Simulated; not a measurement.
# Single-point calculation, with input and output: C2H4NSn

C2H4NSn, multiplicity 2, computed with UKS PBE-D4/def2-TZVPP.

The geometry comes from this level: PBE0-D4/def2-TZVP. Figures and captions count atoms from 1; the log counts them from 0 in places.

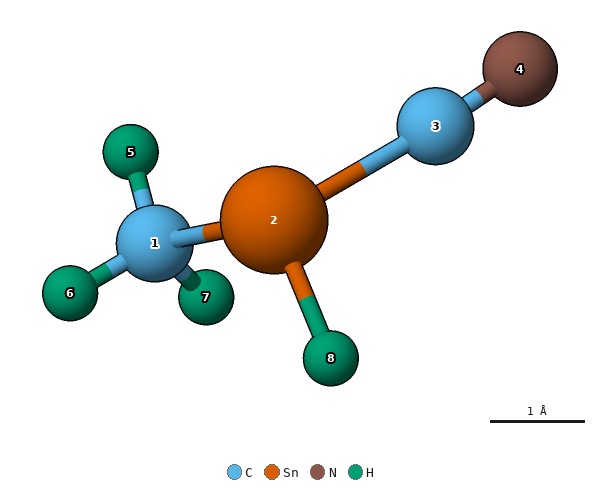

*The input geometry (ball-and-stick view, seen at a tilt; atoms are numbered from 1 in the order of the input). Sticks mark near contacts.*

### Input
```yaml
crystal:
  periodic: [false, false, false]
  atoms:
    - {symbol: C, position_ang: [-0.724996, 1.044685, -0.407000]}
    - {symbol: Sn, position_ang: [0.050529, -0.304050, 1.071328]}
    - {symbol: C, position_ang: [1.700629, -1.262940, 0.130695]}
    - {symbol: N, position_ang: [2.643478, -1.731165, -0.343004]}
    - {symbol: H, position_ang: [0.044790, 1.764526, -0.679099]}
    - {symbol: H, position_ang: [-1.596696, 1.563986, -0.012202]}
    - {symbol: H, position_ang: [-1.005552, 0.456591, -1.282204]}
    - {symbol: H, position_ang: [-1.020082, -1.588732, 1.465685]}
basis:
  gaussian: {orbitals: def2-TZVPP}
magnetization: {spin_polarized: true, initial_magnetization: 1}
hamiltonian: {xc: pbe, dispersion: d4}
output: {forces: true, orbitals: {seedname: orbitals}}
```

Machine: 4 threads of Intel Xeon @ 2.80GHz, 23 GiB of memory available, shared host.

Command:
```bash
dft run in.yaml --threads 4 --pin off --events-out ev --progress --plain --max-ram 10444MiB
```

### Log
```
Functional definition: PBE
  name "PBE"
  cite "Perdew, Burke & Ernzerhof, Phys. Rev. Lett. 77, 3865 (1996) doi:10.1103/PhysRevLett.77.3865"
  parent pbe
  parameter kappa = 0.804
  parameter beta = 0.06672455060314922
  exchange = pbe_x(kappa = kappa, mu = beta*pi^2/3)
  correlation = pbe_c(beta = beta)
1139 factors; their error is unknown
mean field evaluation 1: about -9438.7837 eV, gradient 6.0e1 eV
mean field evaluation 2: about -9331.5016 eV, gradient 1.3e2 eV
mean field evaluation 4: about -9454.6209 eV, gradient 1.8e1 eV
mean field evaluation 8: about -9455.8395 eV, gradient 2.2e-1 eV
mean field evaluation 16: about -9455.8233 eV, gradient 4.2e-3 eV
mean field -9455.82328013 eV, -347.4950961575 hartree, gradient 4.8e-5 eV, S^2 0.751433; 0 other end points of the search recorded, 0 dependent functions left out
the calculation of the forces begins
reference -9455.82332749 eV, -347.4950978980 hartree; 23, 22 occupied and 176, 177 virtual orbitals, 1139 factors
Total energy: -9455.98024788 eV, -347.5008646160 hartree
Atom 0 at    -0.724996     1.044685    -0.407000 Å, force    -0.044515     0.083570    -0.074563 eV/Å
Atom 1 at     0.050529    -0.304050     1.071328 Å, force     0.098361     0.076180     0.247213 eV/Å
Atom 2 at     1.700629    -1.262940     0.130695 Å, force    -1.149194     0.544600     0.554928 eV/Å
Atom 3 at     2.643478    -1.731165    -0.343004 Å, force     1.295000    -0.637120    -0.644762 eV/Å
Atom 4 at     0.044790     1.764526    -0.679099 Å, force     0.148763     0.132135    -0.046909 eV/Å
Atom 5 at    -1.596696     1.563986    -0.012202 Å, force    -0.162446     0.094869     0.082350 eV/Å
Atom 6 at    -1.005552     0.456591    -1.282204 Å, force    -0.048415    -0.126561    -0.162933 eV/Å
Atom 7 at    -1.020082    -1.588732     1.465685 Å, force    -0.137554    -0.167674     0.044675 eV/Å
Dipole moment:    -0.763498     0.544931     0.248466 e Å
```

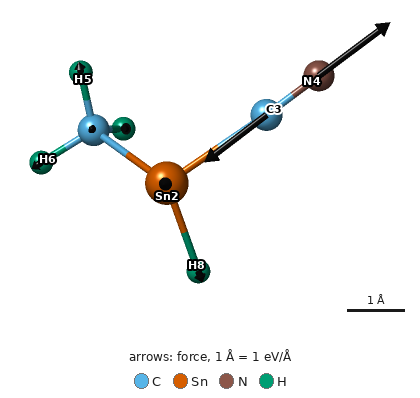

*Forces on the atoms as black arrows (ball-and-stick view, seen at a tilt; atoms are numbered from 1 in the order of the input).*

The largest act on N4 (1.58 eV/Å); C3 (1.39 eV/Å). The geometry is not a stationary point of this energy.

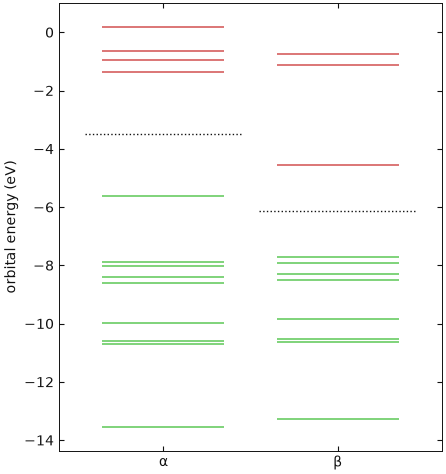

*Orbital energies near the frontier for α and β spins; the dotted line parts filled from empty levels, and levels within 0.02 eV of each other stand side by side.*

α: highest filled −5.61 eV, lowest empty −1.36 eV, 4.25 eV apart; β: highest filled −7.73 eV, lowest empty −4.55 eV, 3.18 eV apart.

### Results in brief

| quantity | value |
| --- | --- |
| outcome | converged |
| total energy | −9455.9802 eV |
| mean-field energy | −9455.8233 eV |
| dispersion energy | −0.1569 eV |
| ⟨S²⟩ | 0.751 |
| SCF solution under orbital rotations | stable |
| HOMO (either spin) | −5.61 eV |
| LUMO (either spin) | −4.55 eV |
| largest force (length of the vector) | 1.581 eV/Å |
| dipole moment | 4.66 D |
| wall time | 2.2 s (CPU time 7.6 s) |
| peak memory | 0.28 GiB |
